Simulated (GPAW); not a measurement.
# Energy-loss spectra of LiH at finite momentum

Aim: the loss function of LiH against energy and momentum transfer, as electron energy-loss or inelastic X-ray scattering sees it. The cell comes from an older database entry, whose edges can differ from later determinations, mostly by under a per cent.

Calculated with GPAW 26.7.0; DFT, PBE, plane-wave PAW (GPAW data sets), scalar-relativistic, RPA, finite momentum transfer.

The database entry behind the starting cell differs from later determinations by our own check (the deuteride, about 0.2 % short), so it need not match the best structure at ambient conditions.

## (1) The structure

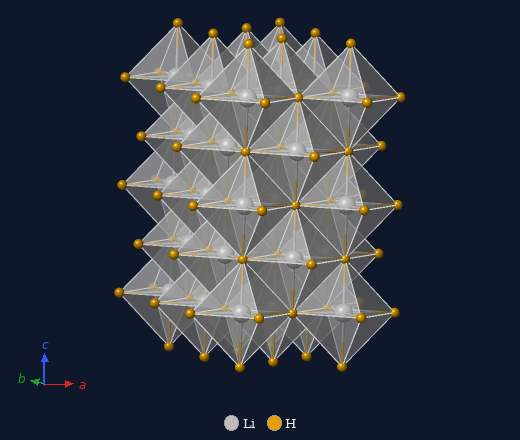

The cell as given, slightly off an axis (lithium light grey, hydrogen orange). 1×2×2 cells are drawn. This picture shows the conventional cell, with its axes. Some periodic images of atoms are drawn too.

Structure file:

```xyz
2
Lattice="0.0000 2.0368 2.0368 2.0368 0.0000 2.0368 2.0368 2.0368 0.0000" Properties=species:S:1:pos:R:3 pbc="T T T"
Li    0.0000    0.0000    0.0000
H     2.0368    2.0368    2.0368
```

## (2) Bands for the response

The response needs many more empty bands than the density does.

This step: DFT, PBE, plane-wave PAW (GPAW data sets), scalar-relativistic, bands at fixed density (GPAW 26.7.0).

The input, nscf.py:

```python
from ase.dft.bandgap import bandgap
from gpaw import GPAW, FermiDirac

calc = GPAW('gs.gpw').fixed_density(kpts={'size': (15, 15, 15), 'gamma': True}, nbands=23, convergence={'bands': 17},
                                    occupations=FermiDirac(0.001), txt='nscf.txt')
print('gap (eV)', bandgap(calc, output=None)[0])
print('direct gap (eV)', bandgap(calc, direct=True, output=None)[0])
print('top band over the Fermi level (eV)', min(calc.get_eigenvalues(kpt=k)[16] for k in range(len(calc.get_ibz_k_points()))) - calc.get_fermi_level())
calc.write('full.gpw', mode='all')
```

Started as:

```sh
OMP_NUM_THREADS=1 python nscf.py
```

Numbers of over 12 decimals in the logs are rounded to 6 here.

What it wrote:

```text
Diagonalizing LCAO Hamiltonian
Converting LCAO to pw mode
convergence criteria:
- Maximum integral of absolute [eigenst]ate change: 4e-08 eV^2 / valence electron
maximum number of iterations: 150

SCF iterations
|iter     |      energy | eigst |  dens |
|iter:   1||             | +4.01 |       |
|iter:   2||             | +2.15 |       |
|iter:   3||             | -0.59 |       |
|iter:   4||             | -2.58 |       |
|iter:   5||             | -4.59 |       |
|iter:   6||             | -5.93 |       |
|iter:   7||             | -6.76 |       |
|iter:   8||             | -7.48c|       |
SCF steps: 8
  __  _  _
 | _ |_)|_||  |
 |__||  | ||/\| - 26.7.0

Versions:
  Python: 3.12.14
  ASE:    3.29.0
  Numpy:  2.5.5
  Scipy:  1.18.1
  Libxc:  7.0.0

Input parameters:
  mode=PW(ecut=500.0),
  convergence={'bands': 17},
  gpts=array([15, 15, 15]),
  kpts=MonkhorstPack(size=(15, 15, 15), gamma=True),
  maxiter=150,
  nbands=23,
  occupations=Occupations(name='fermi-dirac', width=0.001, fixmagmom=False),
  parallel={},
  xc=XC(name='PBE')

--- standard output ---
gap (eV) 3.097547
direct gap (eV) 3.097547
top band over the Fermi level (eV) 42.748231
```

Elapsed: 17 s, on 1 thread of Arm Neoverse V1, shared host; peak memory 0.14 GiB.

Read-outs, printed or worked out from the files:

```
gap on the k-mesh      : 3.098 eV
direct gap on the mesh : 3.098 eV
```

## (3) Loss at finite momentum

At finite momentum transfer the loss function −Im 1/ε shows plasmons and single-particle transitions.

This step: DFT, PBE, plane-wave PAW (GPAW data sets), scalar-relativistic, RPA, finite momentum transfer (GPAW 26.7.0).

The input, eels.py:

```python
import numpy as np
from gpaw.response.df import DielectricFunction

df = DielectricFunction('full.gpw', frequencies={'type': 'nonlinear', 'domega0': 0.03, 'omega2': 8},
                        ecut=50,
                        eta=0.15,
                        nbands=17,
                        txt='df.txt')
for i, q_c in enumerate([[0.0666666667, 0.0000000000, 0.0000000000], [0.1333333333, 0.0000000000, 0.0000000000], [0.2000000000, 0.0000000000, 0.0000000000], [0.2666666667, 0.0000000000, 0.0000000000], [0.3333333333, 0.0000000000, 0.0000000000], [0.4000000000, 0.0000000000, 0.0000000000]]):
    df.get_eels_spectrum(xc='RPA', q_c=np.array(q_c), filename=f'eels_{i}.csv')
```

Started as:

```sh
OMP_NUM_THREADS=1 python eels.py
```

What it wrote:

```text
Using integrator: PointIntegrator
NonLinearFrequencyDescriptor(from 0.000 to 67.765 eV, 502 points)
Nonperiodic BCs:  [False False False]
Using integrator: PointIntegrator
NonLinearFrequencyDescriptor(from 0.000 to 67.765 eV, 502 points)
Nonperiodic BCs:  [False False False]

Calculating chi0 body with:
    Ground state adapter containing:
    Number of spins: 1
    Number of kpoints: 3375
    Number of irreducible kpoints: 120
    Number of completely occupied states: 1
    Number of partially occupied states: 1

    Linear response parametrization:
    q_c: [0.0666666667, 0.0, 0.0]
    Number of frequency points: 502
    Planewave cutoff: 50.0
    Number of bands: 17
    Number of planewaves: 15
    Broadening (eta): 0.15

Integrating chi0 body.

Symmetries of q_c:
    Direct symmetries (Uq -> q): 6
    Indirect symmetries (TUq -> q): 0
In total 6 allowed symmetries.

680 groups of equivalent kpoints. 79.851852% reduction.

Integral kind: spectral function
```

Elapsed: 20 s, on 1 thread; peak memory 0.15 GiB.

This step gave:

```
centre of weight of the strongest loss peak in the window : 15.33 eV
```

The loss function −Im 1/ε(q,E) has structure finer than the step of the table below, so its rows give means over 2.5 eV, whole bins alone (the curve runs from 0 to 36 eV). Peaks (eV: height): q = 0.18 Å⁻¹ 15.34: 2.32; q = 0.36 Å⁻¹ 14.77: 2.14, 15.44: 2.23; q = 0.53 Å⁻¹ 15.83: 2.15; q = 0.71 Å⁻¹ 16.23: 1.97, 16.85: 1.94; q = 0.89 Å⁻¹ 17.07: 1.90.

The momentum lies along (-0.58, 0.58, 0.58). The loss function −Im 1/ε(q,E) by energy loss; means over each step:

| energy loss (eV) | q = 0.18 Å⁻¹ | q = 0.36 Å⁻¹ | q = 0.53 Å⁻¹ | q = 0.71 Å⁻¹ | q = 0.89 Å⁻¹ | q = 1.07 Å⁻¹ |
| --- | --- | --- | --- | --- | --- | --- |
| 2.5 | 0.0215 | 0.0106 | 0.00565 | 0.00424 | 0.00347 | 0.00293 |
| 5.0 | 0.135 | 0.131 | 0.117 | 0.0922 | 0.0635 | 0.0437 |
| 7.5 | 0.225 | 0.211 | 0.192 | 0.194 | 0.203 | 0.201 |
| 10.0 | 0.646 | 0.592 | 0.529 | 0.441 | 0.365 | 0.312 |
| 12.5 | 1.09 | 1.02 | 0.896 | 0.756 | 0.617 | 0.494 |
| 15.0 | 2.00 | 1.89 | 1.72 | 1.49 | 1.24 | 0.957 |
| 17.5 | 1.24 | 1.33 | 1.41 | 1.49 | 1.48 | 1.38 |
| 20.0 | 0.409 | 0.428 | 0.487 | 0.562 | 0.666 | 0.754 |
| 22.5 | 0.183 | 0.198 | 0.221 | 0.258 | 0.315 | 0.395 |
| 25.0 | 0.118 | 0.131 | 0.153 | 0.193 | 0.252 | 0.329 |
| 27.5 | 0.110 | 0.113 | 0.126 | 0.142 | 0.156 | 0.181 |
| 30.0 | 0.0632 | 0.0689 | 0.0750 | 0.0831 | 0.0931 | 0.108 |
| 32.5 | 0.0365 | 0.0405 | 0.0475 | 0.0547 | 0.0633 | 0.0754 |

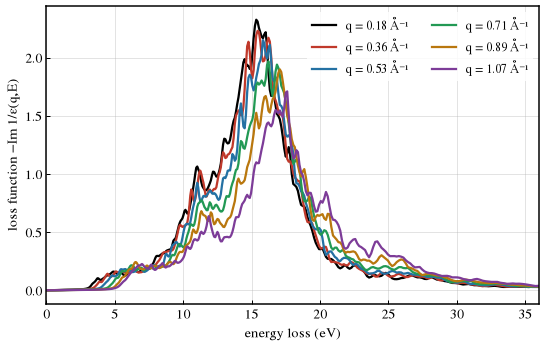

Loss function −Im 1/ε(q,E) against energy loss.

## (4) Outcome

```json
{
 "centre of weight of the strongest loss peak in the window (loss at finite momentum, q = 0.18 per Å)": "15.3 eV"
}
```

**Reading.** At q = 0.18 Å⁻¹ the loss function has distinct maxima near 11.0 eV and 15.4 eV. Loss at finite momentum: the centre of weight of the main loss peak, taken over the points above half height, moves from 15.3 eV at q = 0.18 Å⁻¹ to 17.0 eV at 1.07 Å⁻¹. Heights and fine structure depend on the k-mesh and the broadening typed. The window ends at 36 eV, and stronger loss can lie above it. Excitons are missing, and the PBE gap sets the onset of loss too low as a rule.

[Machine, clock and banner lines and Python warnings are left out of the logs.]

[Logs are printed without paths, hosts, clocks, repeated set-up lines and the standing remarks that a program may print on its own settings, such as how far it seeks lower states.]

[Hosts, paths, dates, database ids (printed as entryN), source tags and the programs' standing remarks are cut or masked in the printed files.]
